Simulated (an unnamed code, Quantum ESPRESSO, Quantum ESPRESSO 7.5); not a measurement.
# Band line-up of the Si/ZnS(110) superlattice, 5 + 5 layers, a = 5.351 Å

Aim: valence and conduction offsets of the Si/ZnS(110) superlattice, 5 + 5 layers, a = 5.351 Å from the line-up of mean potentials.

Calculated with Quantum ESPRESSO 7.5; plane-wave DFT, LDA, GBRV ultrasoft pseudopotentials (cross-check by the unnamed code with PAW datasets).

**What experiment says.**

“InterMat: Accelerating Band Offset Prediction in Semiconductor Interfaces with DFT and Deep Learning” (2024, arxiv:2401.02021) quotes from earlier work for Si/ZnS (heterojunction): valence-band offset (size of the offset at Si/ZnS) 1.52 eV.

### 1. Starting point

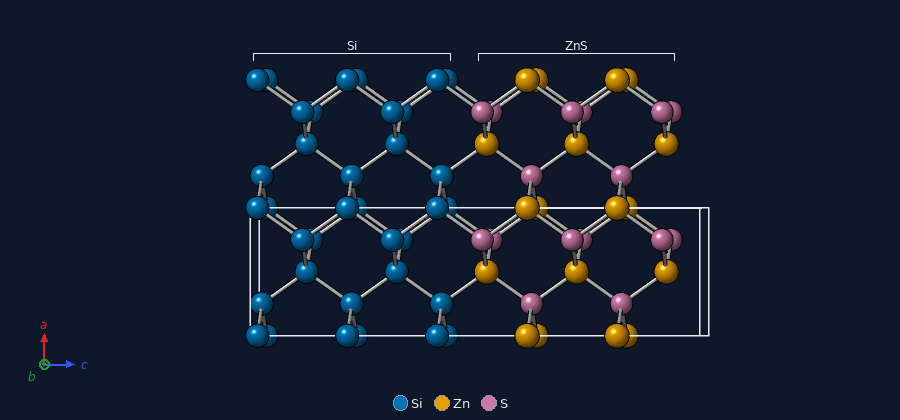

The cell as given, from the side, with the c axis across the page (silicon blue, zinc orange, sulfur pink). 2×1×1 cells are drawn. Some periodic images of atoms are drawn too.

The cell holds 20 atoms: 10 Si, 5 Zn and 5 S. Its edges and angles: a = 5.351 Å, b = 3.784 Å, c = 18.919 Å, α = 90.0°, β = 90.0°, γ = 90.0°. Regions: Si, 10 atoms (10 Si); ZnS, 10 atoms (5 Zn and 5 S). The structure's axis is c.

### 2. The superlattice in the unnamed code, atoms held

The atoms stay on the ideal cubic sites, so that each half of the superlattice is the very crystal whose bulk edges are computed below.

Input file input.yaml:

```yaml
crystal:
  lattice:
    - [5.351, 0.0, 0.0]
    - [0.0, 3.7837283861, 0.0]
    - [0.0, 0.0, 18.9186419306]
  atoms:
    - { symbol: Si, position: [0.0, 0.0, 0.0] }
    - { symbol: Si, position: [0.25, 0.5, 0.0] }
    - { symbol: Si, position: [0.5, 0.5, 0.1] }
    - { symbol: Si, position: [0.75, 0.0, 0.1] }
    - { symbol: Si, position: [0.0, 0.0, 0.2] }
    - { symbol: Si, position: [0.25, 0.5, 0.2] }
    - { symbol: Si, position: [0.5, 0.5, 0.3] }
    - { symbol: Si, position: [0.75, 0.0, 0.3] }
    - { symbol: Si, position: [0.0, 0.0, 0.4] }
    - { symbol: Si, position: [0.25, 0.5, 0.4] }
    - { symbol: Zn, position: [0.5, 0.5, 0.5] }
    - { symbol: S, position: [0.75, 0.0, 0.5] }
    - { symbol: Zn, position: [0.0, 0.0, 0.6] }
    - { symbol: S, position: [0.25, 0.5, 0.6] }
    - { symbol: Zn, position: [0.5, 0.5, 0.7] }
    - { symbol: S, position: [0.75, 0.0, 0.7] }
    - { symbol: Zn, position: [0.0, 0.0, 0.8] }
    - { symbol: S, position: [0.25, 0.5, 0.8] }
    - { symbol: Zn, position: [0.5, 0.5, 0.9] }
    - { symbol: S, position: [0.75, 0.0, 0.9] }
kpoints:
  mp_grid: { grid: [6, 8, 1] }
hamiltonian:
  xc: lda
scf:
  occupations: { method: fermi_dirac, width: 0.02 }
  convergence: { dr2_threshold: 1.0e-08 }
output:
  eigenvalues: true
  write_potential: true
  write_density: true
  volumetric_format: npy
checkpoint:
  write: relax.run
  compress: false
  write_wavefunctions: false
```

Run with:

```bash
$ dft run input.yaml --threads 4 --pin off --max-ram 8192MiB --backend cpu --events-out ev --progress --plain --runs-dir out
```

Numbers of over 12 decimals in the logs are rounded to 6 here.

The program printed:

```text
Engine: dft, x86_64-unknown-linux-gnu
Pseudopotentials: kind: paw
Pseudopotential: Si, paw, valence charge 4, recommended cutoff 420 eV (normal), Si.paw
Pseudopotential: Zn, paw, valence charge 12, recommended cutoff 420 eV (normal), Zn.paw
Pseudopotential: S, paw, valence charge 6, recommended cutoff 420 eV (normal), S.paw
Functional definition: SPW92
  exchange = slater_x
  correlation = pw_c
Crystal: 20 atoms, lattice volume = 383.041 Å³
Basis set: ecut = 420 eV, 7471 PW (Γ)
Bands: 85, of which v1, the nominal top of the filled ones, is band 65 counted from 1 (64 counted from 0)
Symmetry: 4 space group operations
Space group: Pmm2 (ITA 25), of the structure as read, at distance tolerance 7.3e-5 Å
k-points: 20 of 48 (time reversal used)
Non-local potential: Si, projectors of the file, l = 0: 2, l = 1: 2, l = 2: 2
Non-local potential: Zn, projectors of the file, l = 0: 2, l = 1: 2, l = 2: 3, l = 3: 1
Non-local potential: S, projectors of the file, l = 0: 2, l = 1: 2, l = 2: 2
PAW form: soft (Blöchl's): semilocal exchange-correlation on the pseudo side does not see the compensation charge
PAW frozen core: Si, regenerated for the run's functional, and the local potential with it (the file was generated under x = pbe(κ = 0.804, μ = 0.219515), c = pbe(β = 0.066725))
PAW frozen core: Zn, regenerated for the run's functional, and the local potential with it (the file was generated under x = pbe(κ = 0.804, μ = 0.219515), c = pbe(β = 0.066725))
PAW frozen core: S, regenerated for the run's functional, and the local potential with it (the file was generated under x = pbe(κ = 0.804, μ = 0.219515), c = pbe(β = 0.066725))
PAW one-centre angular grid: Si, 110 points (default); XC on 64 Gauss nodes
PAW one-centre angular grid: Zn, 590 points (default); XC on 64 Gauss nodes
PAW one-centre angular grid: S, 110 points (default); XC on 64 Gauss nodes
Initial density: superposition of atomic densities (neutral atoms: chi_scale 0, normalization atom), corrected by the library's trained network
Initial wavefunctions: pseudopotential atomic-orbital guess
Functional: x = slater, c = lda
SCF iter   1: F=—  HF=-26672.245152 eV  |F-HF|=—  |Δ(HF+E_count)|=         —  Δρ=5.69e-3  dr2=2.42e-1  ethr=1.77e-3  ⟨swp⟩=7.2  Hψ=7828  notcnv=0  defer=96
preconditioner: auto → Resta (q_TF=auto, 2.279 Å⁻¹)  ε∞=6.1  [insulator: Δε(μ)=0.719 eV  Ē_g=9.613 eV  σ=0.020 eV  W_gap=1.00  n_scr=80 (ndim 8)  ℏωp=21.6 eV  f_vac=0.000  D(μ)=0.00/eV (n_scr^D=0)  ε∞_Penn≈6.1]
SCF iter   2: F=—  HF=-26672.208322 eV  |F-HF|=—  |Δ(HF+E_count)|=   3.68e-2  Δρ=2.67e-3  dr2=3.50e-2  ethr=1.86e-4  ⟨swp⟩=1.9  Hψ=2078  notcnv=0  defer=253
SCF iter   3: F=—  HF=-26672.201620 eV  |F-HF|=—  |Δ(HF+E_count)|=   6.70e-3  Δρ=1.77e-3  dr2=6.60e-3  ethr=2.70e-5  ⟨swp⟩=2.1  Hψ=2645  notcnv=0  defer=277
SCF iter   4: F=—  HF=-26672.198812 eV  |F-HF|=—  |Δ(HF+E_count)|=   2.81e-3  Δρ=4.70e-4  dr2=8.05e-4  ethr=5.08e-6  ⟨swp⟩=2.0  Hψ=2633  notcnv=0  defer=277
SCF iter   5: F=—  HF=-26672.198557 eV  |F-HF|=—  |Δ(HF+E_count)|=   2.56e-4  Δρ=1.33e-4  dr2=6.68e-5  ethr=6.19e-7  ⟨swp⟩=2.0  Hψ=2521  notcnv=0  defer=277
SCF iter   6: F=—  HF=-26672.198567 eV  |F-HF|=—  |Δ(HF+E_count)|=   1.07e-5  Δρ=7.13e-5  dr2=1.40e-5  ethr=5.14e-8  ⟨swp⟩=2.0  Hψ=2528  notcnv=0  defer=277
SCF iter   7: F=—  HF=-26672.198560 eV  |F-HF|=—  |Δ(HF+E_count)|=   7.21e-6  Δρ=2.69e-5  dr2=2.42e-6  ethr=1.08e-8  ⟨swp⟩=2.0  Hψ=2540  notcnv=0  defer=277
SCF iter   8: F=—  HF=-26672.198362 eV  |F-HF|=—  |Δ(HF+E_count)|=   1.98e-4  Δρ=6.33e-6  dr2=1.60e-7  ethr=1.86e-9  ⟨swp⟩=2.1  Hψ=2493  notcnv=0  defer=277
SCF iter   9: F=-26672.198362 eV  HF=-26672.198362 eV  |F-HF|=2.83e-9  |Δ(HF+E_count)|=   2.75e-8  Δρ=1.40e-6  dr2=7.54e-9  ethr=7.69e-12  ⟨swp⟩=10.8  Hψ=8580  notcnv=0
SCF 1 converged in 9 iterations: F = -26672.198362 eV  dr2 = 7.54e-9
  greatest PAW one-centre occupation: 0.983 electrons in one spin orbital (limit 2), on the Zn atom at site 16 (counted from 0), in its partial waves of l = 2
SCF converged after 9 iterations
Free energy (F): -26672.198362 eV
Harris-Foulkes:  -26672.198362 eV  (|F-HF|=2.83e-9)
Internal energy: -26672.198362 eV  (E = F + TS)
E sigma→0 (E₀):  -26672.198362 eV
Fermi energy:    7.147620 eV
--- Per-component energies (eV) ---
  E_band       = 54.899938
  E_kinetic    = 1609.009734
  E_local      = -19622.315070  (includes V_loc(G=0)·N_el)
  E_nonlocal   = 3498.985495
  E_hartree    = 8896.360421
  E_xc         = -1712.703657
  E_vxc        = -1184.830770  (∫ρ·V_xc dr)
  E_paw        = -16482.558173  (= ΣΔE_a)
  E_vpaw       = -2038.669954  (= ΣTr[D̂ρ^β])
  E_aug_tail   = -0.001767  (compensation charges beyond the density's cutoff)
  E_ewald      = -2868.370347
  E_core_change = 9.395002  (= ΣΔE_core)
  E_smearing   = -0.000000  (= −TS)
  E_closure    = 0.000000  (closes the sum)
  Σ components = -26672.198362   (vs F -26672.198362, Δ=0.00e0)
--- Band table (eV; the first three rows and the last of 20) ---
  k-point 0: bands = [... 61 lower, 6.4282, 6.6643, 6.7345, 6.7683, 7.5542, 7.7692, 8.1268, 8.3641, ... 16 higher]
  k-point 1: bands = [... 61 lower, 5.6445, 5.7597, 6.3561, 6.7253, 7.8571, 8.6201, 8.7806, 9.0299, ... 16 higher]
  k-point 2: bands = [... 61 lower, 4.9196, 4.9835, 5.6763, 6.5183, 7.9468, 8.2037, 8.4692, 8.9480, ... 16 higher]
  k-point 19: bands = [... 61 lower, 4.9163, 5.2228, 5.7047, 6.1513, 7.8564, 8.8818, 8.9688, 9.6033, ... 16 higher]
```

Wall time 17 s (4 threads of Intel Xeon Platinum 8223CL at 3.00GHz (Skylake/Cascade Lake), shared host); peak memory 1.2 GiB; 66 s of CPU time.

Read from the output:

* free energy: -26672.1984 eV
* Fermi energy: 7.148 eV
* gap by band count: 0.7555 eV
* symmetry operations: 4

### 3. SCF with pw.x of bulk Si

Each bulk is run alone at the common lattice constant, to place its band edges against its own mean potential.

Level of this step: plane-wave DFT, LDA, GBRV ultrasoft pseudopotentials (Quantum ESPRESSO 7.5).

System of this step: Si, diamond at a = 5.351 Å. The structure is cubic, space group Fd-3m (No. 227). The conventional cell has a = 5.351 Å, b = 5.351 Å, c = 5.351 Å, α = 90.00°, β = 90.00°, γ = 90.00°. Nearest to Si lie 4 Si at 2.32 Å.

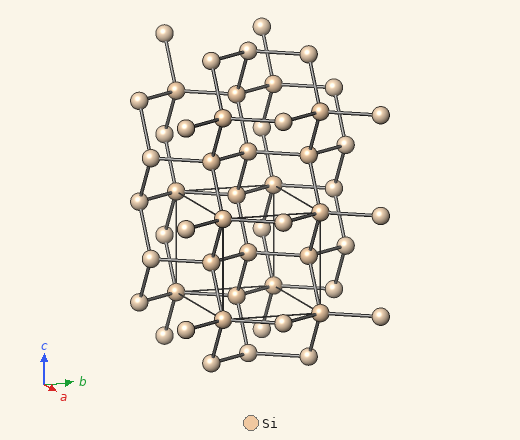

The cell of this step (silicon light orange). 1×1×2 cells are drawn. Some periodic images of atoms are drawn too.

Input file a.in:

```
&control
  prefix = 'a'
  outdir = './out'
  pseudo_dir = './pseudo'
  calculation = 'scf'
  tprnfor = .true.
/
&system
  ibrav = 0
  nat = 4
  ntyp = 1
  ecutwfc = 40
  ecutrho = 200
  occupations = 'smearing'
  smearing = 'fd'
  degauss = 0.002
/
&electrons
  conv_thr = 1e-07
  mixing_beta = 0.5
  electron_maxstep = 120
/
ATOMIC_SPECIES
  Si  28.0850  si_lda_v1.uspp.F.UPF
CELL_PARAMETERS angstrom
  5.35100000000000 0.00000000000000 0.00000000000000
  0.00000000000000 3.78372838612922 0.00000000000000
  0.00000000000000 0.00000000000000 3.78372838612922
ATOMIC_POSITIONS crystal
  Si  0.000000000000 0.000000000000 0.000000000000
  Si  0.250000000000 0.500000000000 0.000000000000
  Si  0.500000000000 0.500000000000 0.500000000000
  Si  0.750000000000 0.000000000000 0.500000000000
K_POINTS automatic
  6 8 8 0 0 0
```

Run with:

```bash
$ OMP_NUM_THREADS=1 mpirun -n 4 pw.x -nk 4 -in a.in > a.out
```

The program printed:

```text
Program PWSCF v.7.5 starts
[citation notice left out]

     Parallel version (MPI & OpenMP), running on       4 processor cores
     Number of MPI processes:                 4
     Threads/MPI process:                     1

     MPI processes distributed on     1 nodes
[...]
Current dimensions of program PWSCF are:
     Max number of different atomic species (ntypx) = 10
     Max number of k-points (npk) =  40000
     Max angular momentum in pseudopotentials (lmaxx) =  4
     Found identity + ( -0.5000 -0.5000 -0.5000) symmetry
     This is a supercell, fractional translations are disabled
     Message from routine setup:
     using ibrav=0 with symmetry is DISCOURAGED, use correct ibrav instead

     K-points division:     npool     =       4
     Subspace diagonalization in iterative solution of the eigenvalue problem:
     a serial algorithm will be used

     G-vector sticks info
     --------------------
     sticks:   dense  smooth     PW     G-vecs:    dense   smooth      PW
     Sum        1153     921    277                24729    17705    2983

     Using Slab Decomposition

     bravais-lattice index     =            0
     lattice parameter (alat)  =      10.1119  a.u.
     unit-cell volume          =     516.9773 (a.u.)^3
     number of atoms/cell      =            4
     number of atomic types    =            1
     number of electrons       =        16.00
     number of Kohn-Sham states=           12
     kinetic-energy cutoff     =      40.0000  Ry
     charge density cutoff     =     200.0000  Ry
     scf convergence threshold =      1.0E-07
     mixing beta               =       0.5000
     number of iterations used =            8  plain     mixing
     Exchange-correlation= SLA  PZ   NOGX NOGC
                           (   1   1   0   0   0   0   0)

     celldm(1)=  10.111924  celldm(2)=   0.000000  celldm(3)=   0.000000
     celldm(4)=   0.000000  celldm(5)=   0.000000  celldm(6)=   0.000000

     crystal axes: (cart. coord. in units of alat)
               a(1) = (   1.000000   0.000000   0.000000 )
               a(2) = (   0.000000   0.707107   0.000000 )
               a(3) = (   0.000000   0.000000   0.707107 )

     reciprocal axes: (cart. coord. in units 2 pi/alat)
               b(1) = (  1.000000  0.000000  0.000000 )
               b(2) = (  0.000000  1.414214  0.000000 )
               b(3) = (  0.000000  0.000000  1.414214 )

     PseudoPot. # 1 for Si read from file:
     ./pseudo/si_lda_v1.uspp.F.UPF
     Pseudo is Ultrasoft + core correction, Zval =  4.0
     Generated by new atomic code, or converted to UPF format
     Using radial grid of  899 points,  6 beta functions with:
                l(1) =   0
                l(2) =   0
                l(3) =   1
                l(4) =   1
                l(5) =   2
                l(6) =   2
     Q(r) pseudized with  8 coefficients,  rinner =    0.900   0.900   0.900
                                                       0.900   0.900

     atomic species   valence    mass     pseudopotential
     Si                4.00    28.08500     Si( 1.00)

      8 Sym. Ops. (no inversion) found

   Cartesian axes

     site n.     atom                  positions (alat units)
         1        Si     tau(   1) = (   0.0000000   0.0000000   0.0000000  )
         2        Si     tau(   2) = (   0.2500000   0.3535534   0.0000000  )
         3        Si     tau(   3) = (   0.5000000   0.3535534   0.3535534  )
         4        Si     tau(   4) = (   0.7500000   0.0000000   0.3535534  )

     number of k points=    60  Fermi-Dirac smearing, width (Ry)=  0.0020
                       cart. coord. in units 2pi/alat
        k(    1) = (   0.0000000   0.0000000   0.0000000), wk =   0.0052083
        k(    2) = (   0.0000000   0.0000000   0.1767767), wk =   0.0208333
        k(    3) = (   0.0000000   0.0000000   0.3535534), wk =   0.0208333
        k(    4) = (   0.0000000   0.0000000   0.5303301), wk =   0.0208333
        k(    5) = (   0.0000000   0.0000000  -0.7071068), wk =   0.0104167
        k(    6) = (   0.0000000   0.1767767   0.1767767), wk =   0.0208333
        k(    7) = (   0.0000000   0.1767767   0.3535534), wk =   0.0416667
        k(    8) = (   0.0000000   0.1767767   0.5303301), wk =   0.0416667
        k(    9) = (   0.0000000   0.1767767  -0.7071068), wk =   0.0208333
        k(   10) = (   0.0000000   0.3535534   0.3535534), wk =   0.0208333
[...]
k(   60) = (  -0.5000000  -0.7071068  -0.7071068), wk =   0.0052083

     Dense  grid:    24729 G-vectors     FFT dimensions: (  45,  36,  36)

     Smooth grid:    17705 G-vectors     FFT dimensions: (  45,  30,  30)

     Initial potential from superposition of free atoms

     starting charge      15.9976, renormalised to      16.0000
     Starting wfcs are   16 randomized atomic wfcs

     Self-consistent Calculation

     iteration #  1     ecut=    40.00 Ry     beta= 0.50
     Davidson diagonalization with overlap
     ethr =  1.00E-02,  avg # of iterations =  3.4

     Threshold (ethr) on eigenvalues was too large:
     Diagonalizing with lowered threshold

     Davidson diagonalization with overlap
     ethr =  7.30E-04,  avg # of iterations =  1.6

     total energy              =     -38.51963070 Ry
     estimated scf accuracy    <       0.12429454 Ry

     iteration #  2     ecut=    40.00 Ry     beta= 0.50
[...]
total energy              =     -38.51788787 Ry
     estimated scf accuracy    <       0.01904680 Ry

     iteration #  3     ecut=    40.00 Ry     beta= 0.50
[...]
total energy              =     -38.51946624 Ry
     estimated scf accuracy    <       0.00040088 Ry

     iteration #  4     ecut=    40.00 Ry     beta= 0.50
[...]
total energy              =     -38.51967980 Ry
     estimated scf accuracy    <       0.00003519 Ry

     iteration #  5     ecut=    40.00 Ry     beta= 0.50
[...]
total energy              =     -38.51969390 Ry
     estimated scf accuracy    <       0.00000067 Ry

     iteration #  6     ecut=    40.00 Ry     beta= 0.50
[...]
total energy              =     -38.51969421 Ry
     estimated scf accuracy    <       0.00000022 Ry

     iteration #  7     ecut=    40.00 Ry     beta= 0.50
[...]
End of self-consistent calculation

          k = 0.0000 0.0000 0.0000 (  2173 PWs)   bands (ev):

    -5.7939  -1.4891  -1.4891   3.5070   3.5070   6.4783   6.4785   6.4785
     7.0030   7.0030   9.0247   9.0248

          k = 0.0000 0.0000 0.1768 (  2227 PWs)   bands (ev):

    -5.6523  -1.5513  -1.3376   2.7666   3.6207   5.4232   5.9176   6.4156
     7.1357   8.2082   9.1691   9.2771

          k = 0.0000 0.0000 0.3536 (  2228 PWs)   bands (ev):

    -5.2325  -1.8943  -0.8847   1.9364   3.7592   3.9523   4.7561   6.1825
     7.5249   9.6010   9.6038   9.8344

          k = 0.0000 0.0000 0.5303 (  2208 PWs)   bands (ev):

    -4.5539  -2.6841  -0.1348   1.9006   2.2131   3.5423   4.4692   5.7226
     8.1357   9.4758  10.3176  10.6141

          k = 0.0000 0.0000-0.7071 (  2234 PWs)   bands (ev):

    -3.6639  -3.6639   0.9032   0.9032   2.5275   2.5275   5.1008   5.1009
     8.8718   8.8718  11.3129  11.3129

          k = 0.0000 0.1768 0.1768 (  2222 PWs)   bands (ev):

    -5.5106  -1.4003  -1.4003   2.8846   2.8846   5.1659   5.6277   5.6278
     8.3336   8.3336   8.4275  10.2156

[...]
the Fermi energy is     6.6804 ev

!    total energy              =     -38.51969423 Ry
     estimated scf accuracy    <          2.2E-09 Ry
     smearing contrib. (-TS)   =      -0.00000037 Ry
     internal energy E=F+TS    =     -38.51969386 Ry

     The total energy is F=E-TS. E is the sum of the following terms:
     one-electron contribution =      10.77233687 Ry
     hartree contribution      =       2.15306510 Ry
     xc contribution           =     -17.35118273 Ry
     ewald contribution        =     -34.09391310 Ry

     convergence has been achieved in   7 iterations

     Forces acting on atoms (cartesian axes, Ry/au):

     atom    1 type  1   force =     0.00000000    0.00000000    0.00000000
     atom    2 type  1   force =     0.00000582    0.00000000    0.00000000
     atom    3 type  1   force =     0.00000000    0.00000000    0.00000000
     atom    4 type  1   force =    -0.00000582    0.00000000    0.00000000

     Total force =     0.000008     Total SCF correction =     0.000006
     SCF correction compared to forces is large: reduce conv_thr to get better values

[...]
=------------------------------------------------------------------------------=
   JOB DONE.
=------------------------------------------------------------------------------=
```

Read from the output:

```
free energy  : -524.0871 eV
Fermi energy : 6.680 eV
```

The run needed 7 iterations to bring the estimated error under 1e-07 Ry.

(Continued in part 2 of 7.)

[Logs are printed without paths, hosts, clocks, repeated set-up lines and the standing remarks that a program may print on its own settings, such as how far it seeks lower states.]

[Hosts, paths, dates, database ids (printed as entryN), source tags and the programs' standing remarks are cut or masked in the printed files.]

[Maps of the electrostatic potential energy from the unnamed code leave out the sawtooth potential of an applied field or a dipole correction, so their vacuum need not be flat; planar profiles and work functions include it.]
